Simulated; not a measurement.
# Single-point calculation of In3P3CO

- system: In3P3CO (slab, 8 atoms in the cell)
- method: DFT, PBEsol, plane waves, PAW, no spin polarisation

The structure derives from an entry of the Crystallography Open Database. Figures and captions count atoms from 1; the log counts them from 0 in places.

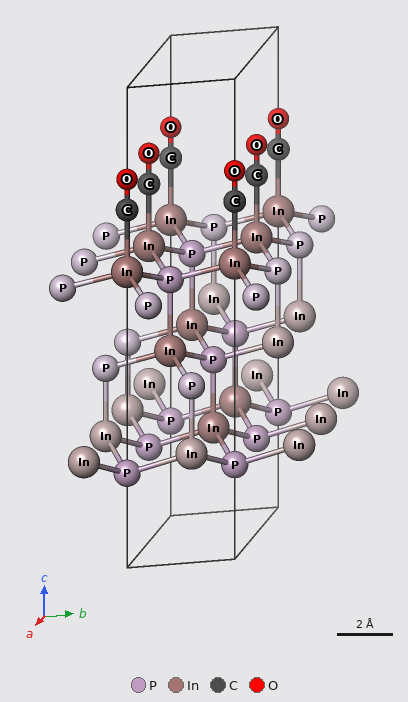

Figure 1. The structure as given in the input (ball-and-stick view of the 2 × 1 repeat of the cell, with the vacuum cut short, seen slightly off an axis; neighbours outside the cell are drawn fainter). An atom can appear more than once, as a periodic image.

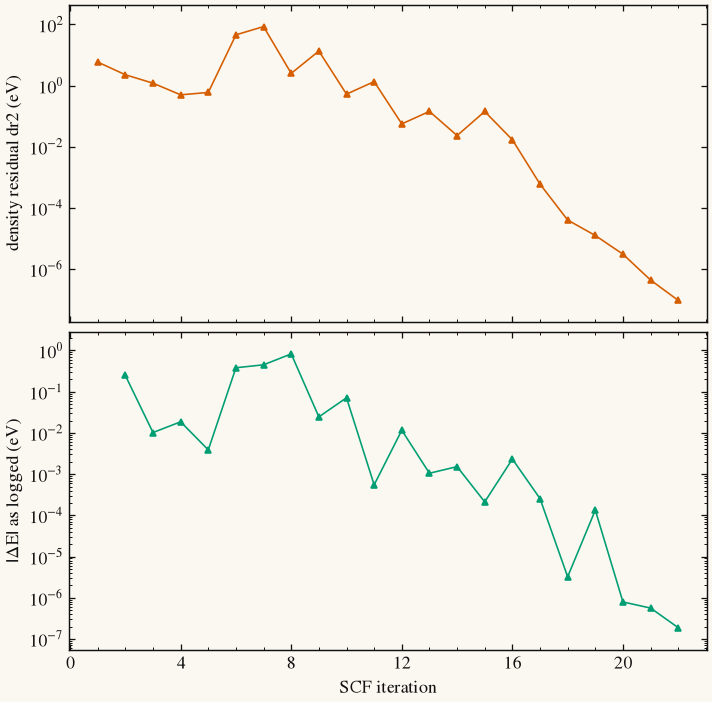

Figure 2. Convergence of the self-consistent field: density residual dr2 and size of the energy change against the SCF iteration. The residual falls unevenly and jumps up by a factor of two or more 5 times on the way down.

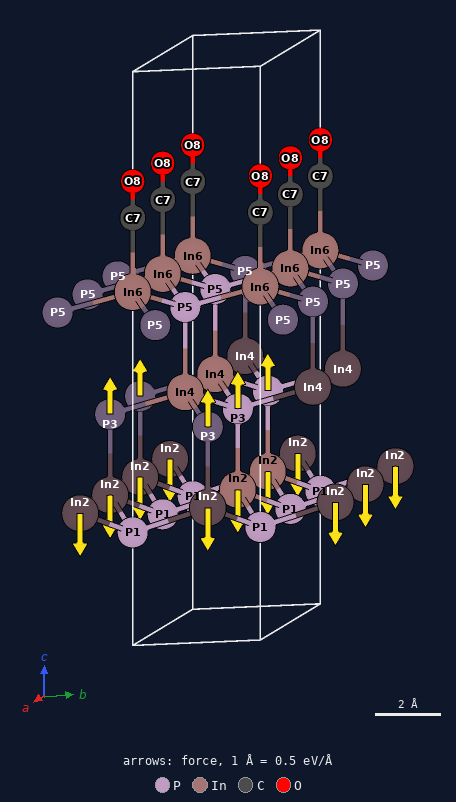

Figure 3. Forces on the atoms as yellow arrows (ball-and-stick view of the 2 × 1 repeat of the cell, with the vacuum cut short, seen slightly off an axis; neighbours outside the cell are drawn fainter; atoms are numbered from 1 in the order of the input); the smallest are left out. The largest act on In2 (0.70 eV/Å); P3 (0.60 eV/Å). The geometry is not a stationary point of this energy.

The input that produced these results follows, with the program's output.

## Input file
```yaml
crystal:
  lattice:
    - [4.156502406, 0.0, 0.0]
    - [-2.078251203, 3.5996366745, 0.0]
    - [0.0, 0.0, 27.785982507]
  atoms:
    - { symbol: P, position: [0.0, 0.0, 0.3059096434] }
    - { symbol: In, position: [0.3333333333, 0.6666666667, 0.3364445543] }
    - { symbol: P, position: [0.3333333333, 0.6666666667, 0.4280492871] }
    - { symbol: In, position: [0.6666666667, 0.3333333333, 0.4555901509] }
    - { symbol: P, position: [0.6666666667, 0.3333333333, 0.551976202] }
    - { symbol: In, position: [0.0, 0.0, 0.5778621021] }
    - { symbol: C, position: [0.0, 0.0, 0.6617436208] }
    - { symbol: O, position: [0.0, 0.0, 0.7030838895] }
basis:
  ecutwfc: 420
kpoints:
  mp_grid: { grid: [9, 9, 1] }
hamiltonian:
  xc: pbesol
scf:
  occupations: { method: gaussian, width: 0.05 }
  lower_state_search: "off"
  mixing: { algorithm: msr1, beta: 0.05 }
output:
  forces: true
  eigenvalues: true
efield:
  axis: 3
  dipole_correction: true
  ramp_width: 0.04
```

Run as:
```bash
dft run input.yaml --threads 2 --pin off --max-ram 5120MiB --backend cpu --events-out ev --progress --plain --runs-dir out
```

## Output
```
Engine: dft, x86_64-unknown-linux-gnu
Pseudopotentials: kind: paw
Pseudopotential: P, paw, valence charge 5, recommended cutoff 420 eV (normal), P.paw
Pseudopotential: In, paw, valence charge 13, recommended cutoff 420 eV (normal), In.paw
Pseudopotential: C, paw, valence charge 4, recommended cutoff 420 eV (normal), C.paw
Pseudopotential: O, paw, valence charge 6, recommended cutoff 420 eV (normal), O.paw
Functional definition: PBEsol
  exchange = pbesol_x
  correlation = pbesol_c
Crystal: 8 atoms, lattice volume = 415.731 Å³
Basis set: ecut = 420 eV, 8019 PW (Γ), exchange–correlation on 60×60×384 points (8 copies of the dense FFT grid, shifted against one another)
Bands: 40, of which v1, the nominal top of the filled ones, is band 32 counted from 1 (31 counted from 0)
Symmetry: 6 space group operations
Space group: P3m1 (ITA 156), of the structure as read, at distance tolerance 7.5e-5 Å
k-points: 12 of 81 (time reversal used)
Non-local potential: P, projectors of the file, l = 0: 2, l = 1: 2, l = 2: 2
Non-local potential: In, projectors of the file, l = 0: 2, l = 1: 2, l = 2: 2, l = 3: 2
Non-local potential: C, projectors of the file, l = 0: 2, l = 1: 2, l = 2: 1
Non-local potential: O, projectors of the file, l = 0: 2, l = 1: 2, l = 2: 1
PAW form: soft (Blöchl's): semilocal exchange-correlation on the pseudo side does not see the compensation charge
PAW frozen core: P, regenerated for the run's functional, and the local potential with it (the file was generated under x = pbe(κ = 0.804, μ = 0.2195149727645171), c = pbe(β = 0.06672455060314922))
PAW frozen core: In, regenerated for the run's functional, and the local potential with it (the file was generated under x = pbe(κ = 0.804, μ = 0.2195149727645171), c = pbe(β = 0.06672455060314922))
PAW frozen core: C, regenerated for the run's functional, and the local potential with it (the file was generated under x = pbe(κ = 0.804, μ = 0.2195149727645171), c = pbe(β = 0.06672455060314922))
PAW frozen core: O, regenerated for the run's functional, and the local potential with it (the file was generated under x = pbe(κ = 0.804, μ = 0.2195149727645171), c = pbe(β = 0.06672455060314922))
PAW one-centre angular grid: P, 110 points (default); XC on 64 Gauss nodes
PAW one-centre angular grid: In, 590 points (default); XC on 64 Gauss nodes
PAW one-centre angular grid: C, 110 points (default); XC on 64 Gauss nodes
PAW one-centre angular grid: O, 110 points (default); XC on 64 Gauss nodes
Initial density: superposition of atomic densities (neutral atoms: chi_scale 0, normalization atom), corrected by the library's trained network
Initial wavefunctions: pseudopotential atomic-orbital guess
Functional: x = pbesol(κ = 0.804, μ = 0.12345679012345678), c = pbesol(β = 0.046)
SCF iter   1: F=—  HF=-19601.377815 eV  |F-HF|=—  |Δ(HF+E_count)|=         —  Δρ=9.10e-3  dr2=5.90e0  ethr=1.77e-3  p=0.025 e·Å  D=1.10e-2 V/Å  ΔV_dip=-0.30 eV  dr2_dipole=3.99e0  V_vac-E_F(+/−)=5.25/5.56 eV  ⟨swp⟩=11.2  Hψ=2736  notcnv=0  defer=1
efield: sawtooth ramp at fractional position 0.9845 (placed from the atoms, in the widest stretch of the axis that holds none; the zero of the levels goes with the place), width 0.0400; the density the first Hamiltonian is built on has a dipole p = 0.025 e·Å; the dipole correction subtracts the counter field D = 1.10e-2 V/Å, which shifts the + side's vacuum level by -0.30 eV against the − side's; the planar-averaged density in the ramp window peaks in size at 1.1e-5 e/Å³
preconditioner: auto → Resta (q_TF=auto, 1.997 Å⁻¹)  ε∞=2.3  [insulator: Δε(μ)=0.241 eV  Ē_g=12.422 eV  σ=0.050 eV  W_gap=1.00  n_scr=70 (ndim 8)  ℏωp=14.3 eV  f_vac=0.528  D(μ)=0.00/eV (n_scr^D=0)  ε∞_Penn≈2.3  vacuum switching on, ρ_ref=1.1e-2 e/Å³]
SCF iter   2: F=—  HF=-19601.129386 eV  |F-HF|=—  |Δ(HF+E_count)|=   2.48e-1  Δρ=6.27e-3  dr2=2.26e0  ethr=1.77e-3  p=0.126 e·Å  D=5.49e-2 V/Å  ΔV_dip=-1.52 eV  dr2_dipole=1.02e0  V_vac-E_F(+/−)=4.63/6.15 eV  ⟨swp⟩=1.8  Hψ=585  notcnv=0  defer=21
preconditioner: auto → LDOS  [metal: Δε(μ)=0.026 eV  Ē_g=12.291 eV  σ=0.050 eV  W_gap=0.28  n_scr=70 (ndim 8)  ℏωp=14.3 eV  f_vac=0.528  D(μ)=11.57/eV (n_scr^D=96)  β=0.05 kept]
SCF iter   3: F=—  HF=-19601.139540 eV  |F-HF|=—  |Δ(HF+E_count)|=   1.02e-2  Δρ=6.01e-3  dr2=1.20e0  ethr=1.77e-3  p=0.094 e·Å  D=4.08e-2 V/Å  ΔV_dip=-1.13 eV  dr2_dipole=8.05e-1  V_vac-E_F(+/−)=4.78/5.92 eV  ⟨swp⟩=1.0  Hψ=576  notcnv=0  defer=2
SCF iter   4: F=—  HF=-19601.120891 eV  |F-HF|=—  |Δ(HF+E_count)|=   1.86e-2  Δρ=5.22e-3  dr2=4.98e-1  ethr=1.77e-3  p=0.105 e·Å  D=4.57e-2 V/Å  ΔV_dip=-1.27 eV  dr2_dipole=2.90e-1  V_vac-E_F(+/−)=4.71/5.98 eV  ⟨swp⟩=1.0  Hψ=451  notcnv=0  defer=2
SCF iter   5: F=—  HF=-19601.117020 eV  |F-HF|=—  |Δ(HF+E_count)|=   3.87e-3  Δρ=5.11e-3  dr2=5.96e-1  ethr=7.77e-4  p=0.110 e·Å  D=4.80e-2 V/Å  ΔV_dip=-1.33 eV  dr2_dipole=3.69e-1  V_vac-E_F(+/−)=4.68/6.01 eV  ⟨swp⟩=1.0  Hψ=451  notcnv=0  defer=21
SCF iter   6: F=—  HF=-19601.497630 eV  |F-HF|=—  |Δ(HF+E_count)|=   3.81e-1  Δρ=2.35e-2  dr2=4.58e1  ethr=7.77e-4  p=0.199 e·Å  D=8.66e-2 V/Å  ΔV_dip=-2.41 eV  dr2_dipole=2.79e1  V_vac-E_F(+/−)=4.04/6.45 eV  ⟨swp⟩=2.7  Hψ=535  notcnv=0  defer=21  recentre
SCF iter   7: F=—  HF=-19601.946632 eV  |F-HF|=—  |Δ(HF+E_count)|=   4.49e-1  Δρ=3.20e-2  dr2=8.52e1  ethr=7.77e-4  p=0.256 e·Å  D=1.11e-1 V/Å  ΔV_dip=-3.09 eV  dr2_dipole=5.28e1  V_vac-E_F(+/−)=3.59/6.68 eV  ⟨swp⟩=1.5  Hψ=582  notcnv=0  defer=31
SCF iter   8: F=—  HF=-19601.119660 eV  |F-HF|=—  |Δ(HF+E_count)|=   8.27e-1  Δρ=5.87e-3  dr2=2.51e0  ethr=7.77e-4  p=0.140 e·Å  D=6.11e-2 V/Å  ΔV_dip=-1.70 eV  dr2_dipole=1.64e0  V_vac-E_F(+/−)=4.30/6.00 eV  ⟨swp⟩=3.1  Hψ=597  notcnv=0  defer=31
SCF iter   9: F=—  HF=-19601.144160 eV  |F-HF|=—  |Δ(HF+E_count)|=   2.45e-2  Δρ=1.28e-2  dr2=1.35e1  ethr=7.77e-4  p=0.213 e·Å  D=9.29e-2 V/Å  ΔV_dip=-2.58 eV  dr2_dipole=8.29e0  V_vac-E_F(+/−)=3.74/6.33 eV  ⟨swp⟩=1.3  Hψ=580  notcnv=0  defer=30  recentre
SCF iter  10: F=—  HF=-19601.073074 eV  |F-HF|=—  |Δ(HF+E_count)|=   7.11e-2  Δρ=3.52e-3  dr2=5.25e-1  ethr=7.77e-4  p=0.169 e·Å  D=7.36e-2 V/Å  ΔV_dip=-2.05 eV  dr2_dipole=3.42e-1  V_vac-E_F(+/−)=4.01/6.06 eV  ⟨swp⟩=1.8  Hψ=467  notcnv=0  defer=30
SCF iter  11: F=—  HF=-19601.072524 eV  |F-HF|=—  |Δ(HF+E_count)|=   5.50e-4  Δρ=4.59e-3  dr2=1.35e0  ethr=7.77e-4  p=0.206 e·Å  D=8.99e-2 V/Å  ΔV_dip=-2.50 eV  dr2_dipole=7.69e-1  V_vac-E_F(+/−)=3.77/6.27 eV  ⟨swp⟩=1.0  Hψ=557  notcnv=0  defer=30  recentre
SCF iter  12: F=—  HF=-19601.060897 eV  |F-HF|=—  |Δ(HF+E_count)|=   1.16e-2  Δρ=1.88e-3  dr2=5.57e-2  ethr=7.77e-4  p=0.200 e·Å  D=8.69e-2 V/Å  ΔV_dip=-2.41 eV  dr2_dipole=1.51e-2  V_vac-E_F(+/−)=3.78/6.19 eV  ⟨swp⟩=1.0  Hψ=468  notcnv=0  defer=30
SCF iter  13: F=—  HF=-19601.059850 eV  |F-HF|=—  |Δ(HF+E_count)|=   1.05e-3  Δρ=1.39e-3  dr2=1.43e-1  ethr=8.71e-5  p=0.212 e·Å  D=9.23e-2 V/Å  ΔV_dip=-2.57 eV  dr2_dipole=6.62e-2  V_vac-E_F(+/−)=3.66/6.23 eV  ⟨swp⟩=1.3  Hψ=453  notcnv=0  defer=31  recentre
SCF iter  14: F=—  HF=-19601.058328 eV  |F-HF|=—  |Δ(HF+E_count)|=   1.52e-3  Δρ=1.16e-3  dr2=2.31e-2  ethr=8.71e-5  p=0.205 e·Å  D=8.94e-2 V/Å  ΔV_dip=-2.48 eV  dr2_dipole=4.17e-3  V_vac-E_F(+/−)=3.71/6.20 eV  ⟨swp⟩=1.0  Hψ=449  notcnv=0  defer=31
SCF iter  15: F=—  HF=-19601.058540 eV  |F-HF|=—  |Δ(HF+E_count)|=   2.12e-4  Δρ=1.54e-3  dr2=1.42e-1  ethr=3.61e-5  p=0.205 e·Å  D=8.91e-2 V/Å  ΔV_dip=-2.47 eV  dr2_dipole=9.03e-2  V_vac-E_F(+/−)=3.68/6.15 eV  ⟨swp⟩=2.0  Hψ=535  notcnv=0  defer=31  recentre
SCF iter  16: F=—  HF=-19601.056221 eV  |F-HF|=—  |Δ(HF+E_count)|=   2.32e-3  Δρ=5.08e-4  dr2=1.68e-2  ethr=3.61e-5  p=0.210 e·Å  D=9.16e-2 V/Å  ΔV_dip=-2.55 eV  dr2_dipole=1.05e-2  V_vac-E_F(+/−)=3.65/6.20 eV  ⟨swp⟩=1.0  Hψ=526  notcnv=0  defer=31
SCF iter  17: F=—  HF=-19601.055966 eV  |F-HF|=—  |Δ(HF+E_count)|=   2.55e-4  Δρ=1.13e-4  dr2=5.97e-4  ethr=2.63e-5  p=0.213 e·Å  D=9.27e-2 V/Å  ΔV_dip=-2.58 eV  dr2_dipole=3.17e-4  V_vac-E_F(+/−)=3.63/6.21 eV  ⟨swp⟩=1.0  Hψ=448  notcnv=0  defer=31
SCF iter  18: F=—  HF=-19601.055963 eV  |F-HF|=—  |Δ(HF+E_count)|=   3.23e-6  Δρ=5.99e-5  dr2=3.97e-5  ethr=9.32e-7  p=0.213 e·Å  D=9.28e-2 V/Å  ΔV_dip=-2.58 eV  dr2_dipole=9.66e-6  V_vac-E_F(+/−)=3.63/6.20 eV  ⟨swp⟩=2.0  Hψ=522  notcnv=0  defer=31
SCF iter  19: F=—  HF=-19601.055829 eV  |F-HF|=—  |Δ(HF+E_count)|=   1.34e-4  Δρ=2.42e-5  dr2=1.24e-5  ethr=6.21e-8  p=0.213 e·Å  D=9.27e-2 V/Å  ΔV_dip=-2.58 eV  dr2_dipole=5.07e-6  V_vac-E_F(+/−)=3.63/6.20 eV  ⟨swp⟩=2.2  Hψ=716  notcnv=0  defer=31
SCF iter  20: F=—  HF=-19601.055830 eV  |F-HF|=—  |Δ(HF+E_count)|=   7.91e-7  Δρ=1.55e-5  dr2=3.03e-6  ethr=1.93e-8  p=0.213 e·Å  D=9.28e-2 V/Å  ΔV_dip=-2.58 eV  dr2_dipole=1.47e-6  V_vac-E_F(+/−)=3.63/6.20 eV  ⟨swp⟩=1.9  Hψ=491  notcnv=0  defer=31
SCF iter  21: F=—  HF=-19601.055831 eV  |F-HF|=—  |Δ(HF+E_count)|=   5.62e-7  Δρ=5.77e-6  dr2=4.31e-7  ethr=4.74e-9  p=0.213 e·Å  D=9.28e-2 V/Å  ΔV_dip=-2.58 eV  dr2_dipole=1.17e-7  V_vac-E_F(+/−)=3.63/6.20 eV  ⟨swp⟩=1.9  Hψ=487  notcnv=0  defer=31
SCF iter  22: F=-19601.055831 eV  HF=-19601.055831 eV  |F-HF|=1.73e-8  |Δ(HF+E_count)|=   1.88e-7  Δρ=2.72e-6  dr2=9.32e-8  ethr=1.56e-10  p=0.213 e·Å  D=9.28e-2 V/Å  ΔV_dip=-2.58 eV  dr2_dipole=2.70e-8  V_vac-E_F(+/−)=3.63/6.20 eV  ⟨swp⟩=14.2  Hψ=2904  notcnv=0
SCF 1 converged in 22 iterations: F = -19601.055831 eV  dr2 = 9.32e-8
  greatest PAW one-centre occupation: 0.983 electrons in one spin orbital (limit 2), on the In atom at site 5 (counted from 0), in its partial waves of l = 2
SCF converged after 22 iterations
Free energy (F): -19601.055831 eV
Harris-Foulkes:  -19601.055831 eV  (|F-HF|=1.73e-8)
Internal energy: -19601.047584 eV  (E = F + TS)
E sigma→0 (E₀):  -19601.051707 eV
Entropy (-TS):   -0.008247 eV (-1.031 meV/atom)
Fermi energy:    0.216653 eV
Dipole field:    D = 0.092934 V/Å  (p = 0.213514 e·Å, saw-weighted, corrected)
Work function:   Φ+ = 3.6248 eV   Φ− = 6.2070 eV
Levels:          The Fermi level and band energies are counted from a zero that moves with the ramp; work functions are not
--- Per-component energies (eV) ---
  E_band       = -660.598249
  E_kinetic    = 1192.254098
  E_local      = -41117.135781  (includes V_loc(G=0)·N_el)
  E_nonlocal   = 1286.067198
  E_hartree    = 19787.702643
  E_xc         = -936.290214
  E_vxc        = -624.251614  (∫ρ·V_xc dr)
  E_paw        = -14163.552898  (= ΣΔE_a)
  E_vpaw       = -976.012467  (= ΣTr[D̂ρ^β])
  E_aug_tail   = 0.002533  (compensation charges beyond the density's cutoff)
  E_efield     = 0.009921  (sawtooth field / dipole correction)
  E_vefield    = 3.077203  (∫n·V_field dr)
  E_ewald      = 14348.992532
  E_core_change = 0.902384  (= ΣΔE_core)
  E_smearing   = -0.008247  (= −TS)
  E_closure    = -0.000000  (closes the sum)
  Σ components = -19601.055831   (vs F -19601.055831, Δ=0.00e0)
--- Forces (eV/Å), atoms counted from 1 ---
  atom   1  P      0.00000000    -0.00000000     0.08994257
  atom   2  In     0.00000000     0.00000000    -0.69637867
  atom   3  P      0.00000000    -0.00000000     0.60475873
  atom   4  In     0.00000000     0.00000000    -0.00273232
  atom   5  P      0.00000000    -0.00000000     0.00505021
  atom   6  In     0.00000000     0.00000000     0.00104835
  atom   7  C      0.00000000     0.00000000    -0.00590397
  atom   8  O      0.00000000     0.00000000     0.00427934
  max |Σ_I F_I| component: 6.43e-5 eV/Å
--- Band table (eV; the first three rows and the last of 12) ---
  k-point 0: bands = ["-25.4472", "-15.5550", "-15.4031", "-15.4031", "-15.2842", "-15.2842", "-14.5134", "-14.4143", "-14.4143", "-14.2913", "-14.2913", "-13.5535", "-13.4080", "-13.4080", "-13.2942", "-13.2942", "-12.1220", "-11.0166", "-10.5799", "-9.5028", "-8.0866", "-8.0866", "-7.6389", "-4.7698", "-2.7517", "-1.7528", "-1.7528", "-0.7663", "-0.7663", "-0.4896", "0.3271", "0.5503", "0.5503", "1.0881", "1.0881", "1.2205", "2.2157", "2.9609", "3.4140", "3.6561"]
  k-point 1: bands = ["-25.4458", "-15.5510", "-15.4118", "-15.3967", "-15.2871", "-15.2819", "-14.5129", "-14.4186", "-14.4078", "-14.2945", "-14.2895", "-13.5473", "-13.4166", "-13.4025", "-13.2970", "-13.2919", "-12.0071", "-10.9161", "-10.5587", "-9.3945", "-8.1260", "-8.0938", "-7.6108", "-4.7462", "-2.9437", "-2.4899", "-1.9577", "-1.7029", "-0.9538", "-0.4380", "-0.0150", "0.3726", "0.8195", "1.0704", "1.0945", "1.8123", "2.8517", "3.0924", "3.3281", "3.6044"]
  k-point 2: bands = ["-25.4422", "-15.5446", "-15.4301", "-15.3825", "-15.2942", "-15.2741", "-14.5208", "-14.4204", "-14.3929", "-14.3018", "-14.2829", "-13.5353", "-13.4349", "-13.3904", "-13.3038", "-13.2840", "-11.6796", "-10.6909", "-10.4401", "-9.0870", "-8.2120", "-8.1117", "-7.5821", "-4.8045", "-4.1018", "-3.0716", "-2.6642", "-2.3911", "-1.4237", "-1.3625", "-0.0203", "-0.0101", "0.5888", "1.0800", "1.4975", "2.0902", "2.8654", "3.3288", "3.6514", "3.9309"]
  k-point 11: bands = ["-25.4334", "-15.5291", "-15.4570", "-15.3722", "-15.2908", "-15.2690", "-14.5445", "-14.4020", "-14.3819", "-14.2977", "-14.2817", "-13.5156", "-13.4535", "-13.3855", "-13.2975", "-13.2803", "-10.6690", "-10.2895", "-9.4100", "-8.2791", "-8.2691", "-8.0204", "-7.9965", "-5.8898", "-5.5695", "-4.8190", "-4.4171", "-3.4380", "-2.8245", "-2.0623", "-1.7131", "0.1500", "0.4096", "0.4908", "2.0943", "2.8597", "3.4295", "3.9427", "4.6417", "4.9543"]
```

## Key numbers

```csv
quantity,value
outcome,converged
electrons treated,64
free energy,−19601.0558 eV
Fermi energy,0.217 eV
gap on the k-point mesh,none (metallic)
largest force (length of the vector),0.696 eV/Å
hardware,"2 threads of AMD EPYC (Zen 5), 32 GiB of memory available, shared host"
wall time,5.3 s (CPU time 10 s)
peak memory,0.7 GiB
```

## Remarks

Settings chosen away from the usual ones: scf.lower_state_search set to off; scf.mixing.algorithm set to msr1; scf.mixing.beta set to 0.05.
